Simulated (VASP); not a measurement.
# The crystal structure of LaRu₂

LaRu₂, cubic, space group Fd3̄m (No. 227), a = 7.515 Å. Cell and atoms were relaxed with PBEsol with D3(BJ) dispersion in VASP.

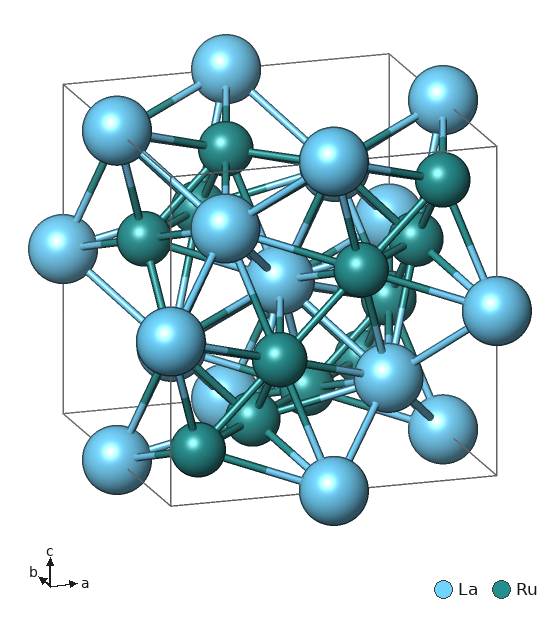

The frame is the conventional cell.

Around each La lie four La, at the corners of a regular tetrahedron, 3.25 Å away. Around each Ru lie six La and six Ru, at the corners of a distorted icosahedron, six at 2.66 Å and six at 3.12 Å.

The conventional cell holds 8 formula units in 424.3 Å³, which makes a density of 10.68 g/cm³. The relaxed cell's volume is 7.4 % smaller than the measured one.

The run (VASP, cell relaxation, PBEsol+D3(BJ), LaRu2, 6 atoms, k-mesh 5×5×5, cutoff 520 eV) took 2 min on 2 MPI ranks of Intel Xeon 6975P-C (Granite Rapids), shared host.
